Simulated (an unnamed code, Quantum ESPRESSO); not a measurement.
# Bands by layer and vacuum level of monolayer H-MoTe2, part 6 of 6

How far below the vacuum do the levels of monolayer H-MoTe2 lie, and where along the normal do they sit?

What experiments report for this system:
- Band energy, valence band maximum at K minus valence band top at Gamma: 0.615 eV (ARPES (He I, 21.2 eV); pristine exfoliated monolayer, measured at 30-40 K). “Direct Measurement of the Electronic Structure and band gap nature of atomic-layer-thick 2H-MoTe2”, 2020, arxiv:2001.05894.
- Spin–orbit splitting, valence band spin splitting at K: 212 meV (ARPES, Gaussian fit of EDC; pristine exfoliated monolayer, measured at 30-40 K). “Direct Measurement of the Electronic Structure and band gap nature of atomic-layer-thick 2H-MoTe2”, 2020, arxiv:2001.05894.

The unnamed code and Quantum ESPRESSO 7.5; DFT, PBE, plane-wave PAW, default files, scalar-relativistic (the session's first sound run).

So far. Step 4 (Layer-resolved bands, DOS and potential): The largest force component on a free atom is 0.131 eV/Å. The relaxation held a dispersion term that this run leaves out, so the two needn't agree; the term doesn't enter the levels.

## (10) Quantum ESPRESSO: bands

Level of this step: DFT, PBE, plane waves, ultrasoft GBRV pseudopotentials, scalar-relativistic (Quantum ESPRESSO).

The bands are solved at chosen points on the fixed potential, and their plane-wave coefficients give each state's share by layer.

bands.in reads:

```
&control
  calculation = 'bands'
  prefix = 'pes'
  outdir = './tmp'
  pseudo_dir = './pp'
  verbosity = 'high'
/
&system
  ibrav = 0
  nat = 3
  ntyp = 2
  ecutwfc = 40.0
  ecutrho = 200.0
  occupations = 'smearing'
  nbnd = 21
  smearing = 'fd'
  degauss = 0.00147
/
&electrons
  conv_thr = 3e-09
  mixing_beta = 0.3
  electron_maxstep = 120
  mixing_mode = 'local-TF'
  diago_full_acc = .true.
/
ATOMIC_SPECIES
Te 127.6000 te_pbe_v1.uspp.F.UPF
Mo 95.9500 mo_pbe_v1.uspp.F.UPF
CELL_PARAMETERS angstrom
 3.518200000 0.000000000 0.000000000
 -1.759100000 3.046850576 0.000000000
 0.000000000 0.000000000 18.605188800
ATOMIC_POSITIONS crystal
Te 0.666666667 0.333333333 0.597398555
Mo 0.333333333 0.666666667 0.500000000
Te 0.666666667 0.333333333 0.402601445
K_POINTS crystal
48
 0.33333333 0.33333333 0.00000000 1
 0.31666667 0.31666667 0.00000000 1
 0.30000000 0.30000000 0.00000000 1
 0.28333333 0.28333333 0.00000000 1
 0.26666667 0.26666667 0.00000000 1
 0.25000000 0.25000000 0.00000000 1
 ! [... 40 more points ...]
 0.36666667 0.26666667 0.00000000 1
 0.35000000 0.30000000 0.00000000 1
```

Launch:

```bash
OMP_NUM_THREADS=1 mpirun -n 8 pw.x -nk 8 -in bands.in > bands.out
```

Numbers of over 12 decimals in the logs are rounded to 6 here.

What it wrote:

```text
[banner, memory and clock lines left out]
Program PWSCF v.7.5 starts

          URL

     Atomic positions and unit cell read from directory:
     ./tmp/pes.save/

     Message from routine setup:
     using ibrav=0 with symmetry is DISCOURAGED, use correct ibrav instead

     G-vector sticks info

     bravais-lattice index     =            0
     lattice parameter (alat)  =       6.6484  a.u.
     unit-cell volume          =    1345.8677 (a.u.)^3
     number of atoms/cell      =            3
     number of atomic types    =            2
     number of electrons       =        26.00
     number of Kohn-Sham states=           21
     kinetic-energy cutoff     =      40.0000  Ry
     charge density cutoff     =     200.0000  Ry
     Exchange-correlation= SLA  PW   PBE  PBE
                           (   1   4   3   4   0   0   0)

     celldm(1)=   6.648434  celldm(2)=   0.000000  celldm(3)=   0.000000
     celldm(4)=   0.000000  celldm(5)=   0.000000  celldm(6)=   0.000000

     crystal axes: (cart. coord. in units of alat)
               a(1) = (   1.000000   0.000000   0.000000 )
               a(2) = (  -0.500000   0.866025   0.000000 )
               a(3) = (   0.000000   0.000000   5.288269 )

     reciprocal axes: (cart. coord. in units 2 pi/alat)
               b(1) = (  1.000000  0.577350 -0.000000 )
               b(2) = (  0.000000  1.154701  0.000000 )
               b(3) = (  0.000000 -0.000000  0.189098 )

     PseudoPot. # 1 for Te read from file:
     ./pp/te_pbe_v1.uspp.F.UPF
     Pseudo is Ultrasoft + core correction, Zval =  6.0
     Generated by new atomic code, or converted to UPF format
     Using radial grid of  891 points,  5 beta functions with:
                l(1) =   0
                l(2) =   0
                l(3) =   1
                l(4) =   1
                l(5) =   2
     Q(r) pseudized with  6 coefficients,  rinner =    1.800   1.800   1.800
                                                       1.800   1.800

     PseudoPot. # 2 for Mo read from file:
     ./pp/mo_pbe_v1.uspp.F.UPF
     Pseudo is Ultrasoft + core correction, Zval = 14.0
     Generated by new atomic code, or converted to UPF format
     Using radial grid of  889 points,  6 beta functions with:
                l(1) =   0
                l(2) =   0
                l(3) =   1
                l(4) =   1
                l(5) =   2
                l(6) =   2
     Q(r) pseudized with  6 coefficients,  rinner =    1.000   1.000   1.000
                                                       1.000   1.000

     atomic species   valence    mass     pseudopotential
     Te                6.00   127.60000     Te( 1.00)
     Mo               14.00    95.95000     Mo( 1.00)

     12 Sym. Ops. (no inversion) found

                                    s                        frac. trans.

      isym =  1     identity

 cryst.   s( 1) = (     1          0          0      )
                  (     0          1          0      )
                  (     0          0          1      )

 cart.    s( 1) = (  1.0000000 -0.0000000  0.0000000 )
                  (  0.0000000  1.0000000  0.0000000 )
                  (  0.0000000  0.0000000  1.0000000 )

      isym =  2     180 deg rotation - cart. axis [0,1,0]

 cryst.   s( 2) = (    -1          0          0      )
                  (     1          1          0      )
                  (     0          0         -1      )

 cart.    s( 2) = ( -1.0000000 -0.0000000  0.0000000 )
                  (  0.0000000  1.0000000  0.0000000 )
                  (  0.0000000  0.0000000 -1.0000000 )

      isym =  3     120 deg rotation - cryst. axis [0,0,1]

 cryst.   s( 3) = (     0          1          0      )
                  (    -1         -1          0      )
                  (     0          0          1      )

 cart.    s( 3) = ( -0.5000000 -0.8660254  0.0000000 )
                  (  0.8660254 -0.5000000  0.0000000 )
                  (  0.0000000  0.0000000  1.0000000 )

      isym =  4     120 deg rotation - cryst. axis [0,0,-1]

 cryst.   s( 4) = (    -1         -1          0      )
                  (     1          0          0      )
                  (     0          0          1      )

 cart.    s( 4) = ( -0.5000000  0.8660254  0.0000000 )
                  ( -0.8660254 -0.5000000  0.0000000 )
                  (  0.0000000  0.0000000  1.0000000 )

      isym =  5     180 deg rotation - cryst. axis [1,-1,0]

 cryst.   s( 5) = (     0         -1          0      )
[...]
cart.    s( 5) = (  0.5000000 -0.8660254  0.0000000 )
[...]
isym =  6     180 deg rotation - cryst. axis [2,1,0]

 cryst.   s( 6) = (     1          1          0      )
[...]
cart.    s( 6) = (  0.5000000  0.8660254  0.0000000 )
[...]
isym =  7     inv. 180 deg rotation - cart. axis [0,0,1]

 cryst.   s( 7) = (     1          0          0      )
[...]
cart.    s( 7) = (  1.0000000 -0.0000000  0.0000000 )
[...]
isym =  8     inv. 180 deg rotation - cart. axis [1,0,0]

 cryst.   s( 8) = (    -1          0          0      )
[...]
cart.    s( 8) = ( -1.0000000 -0.0000000  0.0000000 )
[...]
isym =  9     inv.  60 deg rotation - cryst. axis [0,0,1]

 cryst.   s( 9) = (    -1         -1          0      )
[...]
cart.    s( 9) = ( -0.5000000  0.8660254  0.0000000 )
[...]
isym = 10     inv.  60 deg rotation - cryst. axis [0,0,-1]

 cryst.   s(10) = (     0          1          0      )
[...]
cart.    s(10) = ( -0.5000000 -0.8660254  0.0000000 )
[...]
isym = 11     inv. 180 deg rotation - cryst. axis [0,1,0]

 cryst.   s(11) = (     1          1          0      )
                  (     0         -1          0      )
                  (     0          0          1      )

 cart.    s(11) = (  0.5000000  0.8660254  0.0000000 )
                  (  0.8660254 -0.5000000  0.0000000 )
                  (  0.0000000  0.0000000  1.0000000 )

      isym = 12     inv. 180 deg rotation - cryst. axis [1,1,0]

 cryst.   s(12) = (     0         -1          0      )
                  (    -1          0          0      )
                  (     0          0          1      )

 cart.    s(12) = (  0.5000000 -0.8660254  0.0000000 )
                  ( -0.8660254 -0.5000000  0.0000000 )
                  (  0.0000000  0.0000000  1.0000000 )

   Cartesian axes

     site n.     atom                  positions (alat units)
         1        Te     tau(   1) = (   0.5000000   0.2886751   3.1592044  )
[...]
k(    6) = (   0.2500000   0.4330127   0.0000000), wk =   0.0416667
        k(    7) = (   0.2333333   0.4041452   0.0000000), wk =   0.0416667
        k(    8) = (   0.2166667   0.3752777   0.0000000), wk =   0.0416667
        k(    9) = (   0.2000000   0.3464102   0.0000000), wk =   0.0416667
        k(   10) = (   0.1833333   0.3175426   0.0000000), wk =   0.0416667
        k(   11) = (   0.1666667   0.2886751   0.0000000), wk =   0.0416667
        k(   12) = (   0.1500000   0.2598076   0.0000000), wk =   0.0416667
        k(   13) = (   0.1333333   0.2309401   0.0000000), wk =   0.0416667
        k(   14) = (   0.1166667   0.2020726   0.0000000), wk =   0.0416667
        k(   15) = (   0.1000000   0.1732051   0.0000000), wk =   0.0416667
        k(   16) = (   0.0833333   0.1443376   0.0000000), wk =   0.0416667
[...]
cryst. coord.
[...]
k(   41) = (   0.4666667   0.0666667   0.0000000), wk =   0.0416667
        k(   42) = (   0.4500000   0.1000000   0.0000000), wk =   0.0416667
        k(   43) = (   0.4333333   0.1333333   0.0000000), wk =   0.0416667
        k(   44) = (   0.4166667   0.1666667   0.0000000), wk =   0.0416667
        k(   45) = (   0.4000000   0.2000000   0.0000000), wk =   0.0416667
        k(   46) = (   0.3833333   0.2333333   0.0000000), wk =   0.0416667
        k(   47) = (   0.3666667   0.2666667   0.0000000), wk =   0.0416667
        k(   48) = (   0.3500000   0.3000000   0.0000000), wk =   0.0416667

     Dense  grid:    64137 G-vectors     FFT dimensions: (  30,  30, 160)

     Smooth grid:    46179 G-vectors     FFT dimensions: (  27,  27, 144)

     The potential is recalculated from file :
     ./tmp/pes.save/charge-density

     negative rho (up, down):  2.222E-03 0.000E+00
     Starting wfcs are   21 randomized atomic wfcs

     Band Structure Calculation
     Davidson diagonalization with overlap

     Computing kpt #:     1  of     6 on this pool

     Computing kpt #:     2  of     6 on this pool

     Computing kpt #:     3  of     6 on this pool

     Computing kpt #:     4  of     6 on this pool

     Computing kpt #:     5  of     6 on this pool

     Computing kpt #:     6  of     6 on this pool

     ethr =  1.15E-11,  avg # of iterations = 58.4

     End of band structure calculation

          k = 0.3333 0.5774 0.0000 (  5775 PWs)   bands (ev):

   -59.9844 -34.1283 -34.1210 -34.1047  -9.6287  -9.4272  -3.8730  -3.7350
    -3.1606  -2.3173  -2.2319  -1.0708   0.7382   1.8866   2.5053   3.2868
     4.8438   5.7926   5.8120   8.0163   9.0585

          k = 0.3167 0.5485 0.0000 (  5753 PWs)   bands (ev):

   -59.9845 -34.1284 -34.1228 -34.1022  -9.6421  -9.4366  -3.8630  -3.7995
    -3.0639  -2.3107  -2.2308  -1.0587   0.7177   1.9098   2.5209   3.2452
     4.8213   5.6600   6.0200   7.9794   8.9270

          k = 0.3000 0.5196 0.0000 (  5739 PWs)   bands (ev):

   -59.9846 -34.1288 -34.1259 -34.0968  -9.6854  -9.4667  -3.9028  -3.8259
    -2.8600  -2.2956  -2.2315  -1.0193   0.6603   1.9731   2.5612   3.1226
     4.7569   5.6429   6.2650   7.8927   8.6066

          k = 0.2833 0.4907 0.0000 (  5755 PWs)   bands (ev):

   -59.9848 -34.1295 -34.1283 -34.0906  -9.7613  -9.5187  -3.9708  -3.7536
    -2.6288  -2.2764  -2.2309  -0.9510   0.5806   2.0566   2.6160   2.9424
     4.6596   5.7333   6.5385   7.7870   8.2342

          k = 0.2667 0.4619 0.0000 (  5753 PWs)   bands (ev):

   -59.9852 -34.1305 -34.1292 -34.0840  -9.8696  -9.5923  -3.9839  -3.6414
    -2.4456  -2.2539  -2.1814  -0.8569   0.4970   2.1332   2.6745   2.7427
     4.5436   5.9047   6.8325   7.6680   7.8740

          k = 0.2500 0.4330 0.0000 (  5759 PWs)   bands (ev):

   -59.9856 -34.1318 -34.1283 -34.0775 -10.0071  -9.6852  -3.9406  -3.4882
    -2.4202  -2.2254  -1.9867  -0.7430   0.4231   2.1675   2.5723   2.7258
     4.4259   6.1338   7.0857   7.5218   7.5992

          k = 0.2333 0.4041 0.0000 (  5751 PWs)   bands (ev):

   -59.9862 -34.1333 -34.1256 -34.0710 -10.1682  -9.7940  -3.8475  -3.2965
    -2.4768  -2.1869  -1.7303  -0.6173   0.3652   2.1184   2.4878   2.7592
     4.3232   6.3941   7.0336   7.3348   7.6361

          k = 0.2167 0.3753 0.0000 (  5757 PWs)   bands (ev):

   -59.9868 -34.1352 -34.1210 -34.0648 -10.3463  -9.9147  -3.7173  -3.0716
    -2.5605  -2.1337  -1.4681  -0.4877   0.3202   2.0205   2.4766   2.7675
     4.2481   6.5541   6.9160   7.1098   7.5957

          k = 0.2000 0.3464 0.0000 (  5769 PWs)   bands (ev):

[...]
4.2052   6.3681   6.8626   7.1521   7.3664

          k = 0.1833 0.3175 0.0000 (  5761 PWs)   bands (ev):

[...]
4.1892   6.1109   6.6093   7.0979   7.5098

          k = 0.1667 0.2887 0.0000 (  5739 PWs)   bands (ev):

[...]
4.1881   5.8617   6.3609   6.8627   7.8508

          k = 0.1500 0.2598 0.0000 (  5735 PWs)   bands (ev):

[...]
4.1886   5.6307   6.1244   6.6442   8.1532

          k = 0.1333 0.2309 0.0000 (  5733 PWs)   bands (ev):

[...]
4.1801   5.4209   5.9044   6.4459   8.0633

          k = 0.1167 0.2021 0.0000 (  5751 PWs)   bands (ev):

[...]
4.1564   5.2335   5.7043   6.2684   7.8958

          k = 0.1000 0.1732 0.0000 (  5757 PWs)   bands (ev):

[...]
4.1165   5.0692   5.5268   6.1116   7.7405

          k = 0.0833 0.1443 0.0000 (  5773 PWs)   bands (ev):

[...]
4.0640   4.9283   5.3741   5.9750   7.6033

[...]
k = 0.4667 0.3464 0.0000 (  5750 PWs)   bands (ev):

[...]
4.0776   4.7170   7.1023   7.4754   7.4758

          k = 0.4500 0.3753 0.0000 (  5746 PWs)   bands (ev):

[...]
4.1558   4.8063   7.3694   7.7138   7.8076

          k = 0.4333 0.4041 0.0000 (  5728 PWs)   bands (ev):

[...]
4.2732   4.9100   7.4696   7.9469   8.2506

          k = 0.4167 0.4330 0.0000 (  5752 PWs)   bands (ev):

[...]
4.4049   5.0239   7.5596   7.7872   8.1853

          k = 0.4000 0.4619 0.0000 (  5740 PWs)   bands (ev):

   -59.9849 -34.1373 -34.1296 -34.0807  -9.7598  -9.5256  -4.2983  -3.8514
    -2.5836  -2.1198  -1.7815  -0.9838   0.5818   2.1022   2.8651   2.9042
     4.5378   5.1483   7.3076   7.6602   8.3814

          k = 0.3833 0.4907 0.0000 (  5752 PWs)   bands (ev):

   -59.9847 -34.1326 -34.1291 -34.0884  -9.7119  -9.4891  -4.1394  -3.8493
    -2.6592  -2.2110  -2.0571  -1.0096   0.6270   2.0323   2.6980   3.0370
     4.6594   5.2855   6.8415   7.7714   8.5821

          k = 0.3667 0.5196 0.0000 (  5752 PWs)   bands (ev):

   -59.9846 -34.1287 -34.1276 -34.0958  -9.6700  -9.4576  -3.9696  -3.8559
    -2.8432  -2.2740  -2.1896  -1.0379   0.6773   1.9626   2.5858   3.1590
     4.7574   5.4382   6.4187   7.8845   8.7836

          k = 0.3500 0.5485 0.0000 (  5752 PWs)   bands (ev):

   -59.9845 -34.1284 -34.1231 -34.1020  -9.6401  -9.4355  -3.8669  -3.8115
    -3.0574  -2.3078  -2.2264  -1.0612   0.7202   1.9081   2.5240   3.2506
     4.8214   5.6093   6.0634   7.9780   8.9660

     XML data file, pseudopotentials, collected wavefunctions

```

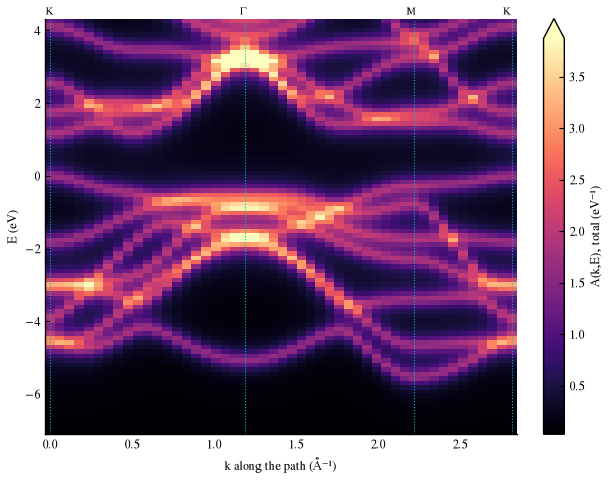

A(k,E), total over k along the path and E. Zero: valence-band maximum.

Peaks of A(k,E) at the labelled points: for each region the eleven nearest the zero at most, each over 6 % of that point's highest, and the highest may be left out; weight and spread sum the levels within three half widths or 0.3 eV, so near peaks share levels. Peaks of the spectral function, the first 40 of 72 rows:

| point | weight on | E (eV) | A (1/eV) | weight near the peak | rms spread of levels (eV) |
| --- | --- | --- | --- | --- | --- |
| K | total | -4.53 | 3.056 | 2 | 0.069 |
| K | total | -3.91 | 2.064 | 2 | 0.287 |
| K | total | -3.01 | 3.234 | 2 | 0.043 |
| K | total | -1.81 | 1.748 | 1 | 0 |
| K | total | -0.01 | 1.718 | 1 | 0 |
| K | total | 1.15 | 1.858 | 1 | 0 |
| K | total | 1.77 | 1.897 | 1 | 0 |
| K | total | 2.55 | 1.787 | 1 | 0 |
| K | total | 4.11 | 1.779 | 1 | 0 |
| K | top | -4.53 | 0.927 | 0.604 | 0.069 |
| K | top | -3.91 | 0.635 | 0.635 | 0.287 |
| K | top | -3.03 | 1.062 | 0.66 | 0.042 |
| K | top | -1.81 | 0.477 | 0.273 | 0 |
| K | top | -0.01 | 0.187 | 0.103 | 0 |
| K | top | 1.77 | 0.46 | 0.269 | 0 |
| K | top | 2.55 | 0.248 | 0.129 | 0 |
| K | top | 4.11 | 0.337 | 0.184 | 0 |
| K | middle | -4.57 | 0.295 | 0.181 | 0.064 |
| K | middle | -3.91 | 0.279 | 0.197 | 0.261 |
| K | middle | -2.97 | 0.583 | 0.349 | 0.018 |
| K | middle | -1.81 | 0.32 | 0.175 | 0 |
| K | middle | -0.01 | 1.098 | 0.661 | 0 |
| K | middle | 1.15 | 1.02 | 0.581 | 0 |
| K | middle | 1.75 | 0.586 | 0.265 | 0 |
| K | middle | 2.55 | 0.954 | 0.559 | 0 |
| K | middle | 4.11 | 0.496 | 0.273 | 0 |
| Γ | total | -5.07 | 1.624 | 1 | 0 |
| Γ | total | -1.67 | 4.235 | 3 | 0.1 |
| Γ | total | -0.85 | 3.92 | 3 | 0.151 |
| Γ | total | 3.33 | 4.834 | 5 | 0.255 |
| Γ | total | 3.79 | 2.754 | 4 | 0.371 |
| Γ | total | 4.27 | 2.289 | 3 | 0.424 |
| Γ | top | -5.07 | 0.36 | 0.223 | 0 |
| Γ | top | -1.83 | 0.691 | 0.502 | 0.101 |
| Γ | top | -0.85 | 0.545 | 0.453 | 0.158 |
| Γ | top | 3.33 | 1.698 | 1.645 | 0.225 |
| Γ | top | 4.27 | 0.65 | 0.707 | 0.396 |
| Γ | middle | -5.07 | 0.605 | 0.374 | 0 |
| Γ | middle | -1.65 | 2.007 | 1.242 | 0.045 |
| Γ | middle | -0.87 | 1.239 | 0.884 | 0.145 |

Levels are drawn here with a half width of 0.2 eV, so heights of A(k,E) don't compare between steps with other widths.

## (11) One cell, several programs

Same cell, functional and SCF mesh; potentials, basis and cutoffs are each program's own. Levels count from each run's own zero.

| quantity | unnamed code | QE |
| --- | --- | --- |
| ionisation potential, upper face (eV) | 4.84 | 4.81 |
| level at K (eV) | -1.78 | -1.81 |
| level at K (eV) | 0.00 | 0.00 |
| level at K (eV) | 1.16 | 1.15 |
| level at K (eV) | 1.84 | 1.77 |
| level at Γ (eV) | -1.82 | -1.86 |
| level at Γ (eV) | -1.62 | -1.65 |
| level at Γ (eV) | -0.84 | -0.86 |
| level at Γ (eV) | -0.54 | -0.55 |
| level at M (eV) | -1.69 | -1.73 |
| level at M (eV) | -0.77 | -0.79 |
| level at M (eV) | -0.25 | -0.28 |
| level at M (eV) | 1.47 | 1.47 |

## (12) Outcome

```json
{
  "ionisation potential": "4.84 eV",
  "electron affinity (Kohn–Sham)": "3.69 eV"
}
```

The valence top of monolayer H-MoTe2 lies 4.84 eV below the vacuum and the lowest empty level 3.69 eV without spin–orbit coupling (4.71 and 3.69 eV with it). The gap on the path is direct at K; with spin–orbit coupling it is direct at K, 1.02 eV. The scalar-relativistic gap is 0.39 eV wider than in the crystal as given, the usual direction, since the bands that disperse along the stacking narrow in few sheets; relaxation of the sheet may add to it. At 21.2 eV the valence spectrum has its highest listed peaks within 10.8 eV at 0.6 eV (Mo 4d), 1.3 eV (Mo 4d), 2.3 eV (Mo 4d), 2.8 eV (Mo 4d) and 3.3 eV (Te 5p). At 1486.7 eV the valence spectrum has its highest listed peaks within 13 eV at 0.7 eV (Mo 4d), 1.3 eV (Te 5p), 2.8 eV (Te 5p), 3.3 eV (Te 5p) and 10.6 eV (Te 5s). The shell named is the one with most of the intensity, cross sections included, not always the one with most states there. In the main run, from 1486.7 eV towards hard X-rays the Te 5s share grows by 26 points, as its cross section falls more slowly with photon energy than those of the shells it gains on. With spin-orbit coupling on, the ionisation potential moves from 4.84 to 4.71 eV. With LDA, the ionisation potential moves from 4.84 to 5.12 eV. The plane-wave programs agree on the ionisation potential, upper face to 0.03 eV. Over the 12 levels in this table, those of QE differ from the unnamed code's by 0.025 eV on average and 0.074 eV at most, matching each to the nearest level within 0.3 eV. Against experiment, the valence top at K less that at Γ, with spin–orbit coupling, is 0.60 eV here and 0.61 eV measured (“Direct Measurement of the Electronic Structure and band gap nature of atomic-layer-thick 2H-MoTe2”, 2020, arxiv:2001.05894), alike to 0.05 eV. Against experiment, the spin–orbit splitting of the valence top at K is 0.22 eV here and 0.21 eV measured (“Direct Measurement of the Electronic Structure and band gap nature of atomic-layer-thick 2H-MoTe2”, 2020, arxiv:2001.05894), alike to 0.05 eV. The in-plane lattice is the parent's, not this functional's own, and band edges are sensitive to such strain. The affinity uses the Kohn–Sham gap, which is too small, so the true affinity is lower and the true ionisation potential usually higher.

[Logs are printed without paths, hosts, clocks, repeated set-up lines and the standing remarks that a program may print on its own settings, such as how far it seeks lower states.]

[Hosts, paths, dates, database ids (printed as entryN), source tags and the programs' standing remarks are cut or masked in the printed files.]

[Maps of the electrostatic potential energy from the unnamed code leave out the sawtooth potential of an applied field or a dipole correction, so their vacuum need not be flat; work functions include it.]
